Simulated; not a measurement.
# Ge₃ (charge −1): single-point calculation

- system: Ge₃, charge −1, multiplicity 2
- method: ROKS SPW92/cc-pVTZ-DK

The geometry comes from this level: B3LYP-D4/def2-TZVPD.

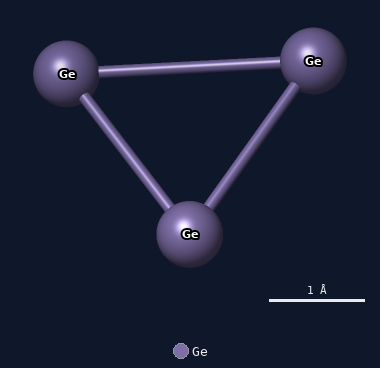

The structure as given in the input (ball-and-stick view, seen at a tilt). Sticks mark near contacts.

**Key numbers**

```tsv
quantity	value
outcome	converged
total energy	−171068.7642 eV
⟨S²⟩	0.750
SCF solution under orbital rotations	stable
hardware	4 threads of Arm Neoverse V1, 23 GiB of memory available, shared host
wall time	1.4 s (CPU time 4.7 s)
peak memory	0.35 GiB
```

**The input**
```yaml
crystal:
  periodic: [false, false, false]
  atoms:
    - {symbol: Ge, position_ang: [0.067602, -0.263605, 1.443452]}
    - {symbol: Ge, position_ang: [0.397490, -0.983488, -0.821295]}
    - {symbol: Ge, position_ang: [-0.465092, 1.247092, -0.622167]}
basis:
  gaussian: {orbitals: cc-pVTZ-DK}
total_charge: -1
magnetization: {spin_polarized: false, initial_magnetization: 1}
hamiltonian: {xc: {name: SPW92}}
scf: {omitted_lower_state_checks: [starts]}
```

Command:
```bash
dft run in.yaml --threads 4 --pin off --events-out ev --progress --plain --max-ram 3916MiB
```

**What the program printed**
```
Functional definition: SPW92
  name "SPW92"
  cite "Dirac, Proc. Camb. Phil. Soc. 26, 376 (1930) doi:10.1017/S0305004100016108"
  cite "Slater, Phys. Rev. 81, 385 (1951) doi:10.1103/PhysRev.81.385"
  cite "Perdew & Wang, Phys. Rev. B 45, 13244 (1992) doi:10.1103/PhysRevB.45.13244"
  exchange = slater_x
  correlation = pw_c
these checks for a lower state are left out or cut short: starts
1119 factors; their error is unknown
mean field evaluation 1: about -171067.4430 eV, gradient 3.8e1 eV
mean field evaluation 2: about -171065.6793 eV, gradient 4.2e1 eV
mean field evaluation 4: about -171068.7269 eV, gradient 3.5e0 eV
mean field evaluation 8: about -171068.7775 eV, gradient 1.6e-1 eV
mean field evaluation 16: about -171068.7642 eV, gradient 1.0e-4 eV
mean field -171068.76419803 eV, -6286.6611297045 hartree, gradient 1.9e-5 eV, S^2 0.750000; 0 other end points of the search recorded, 0 dependent functions left out
reference -171068.76422251 eV, -6286.6611306040 hartree; 49, 48 occupied and 80, 81 virtual orbitals, 1119 factors
Total energy: -171068.76422251 eV, -6286.6611306040 hartree
Relativity: scalar
Checks for a lower state left out: starts
```
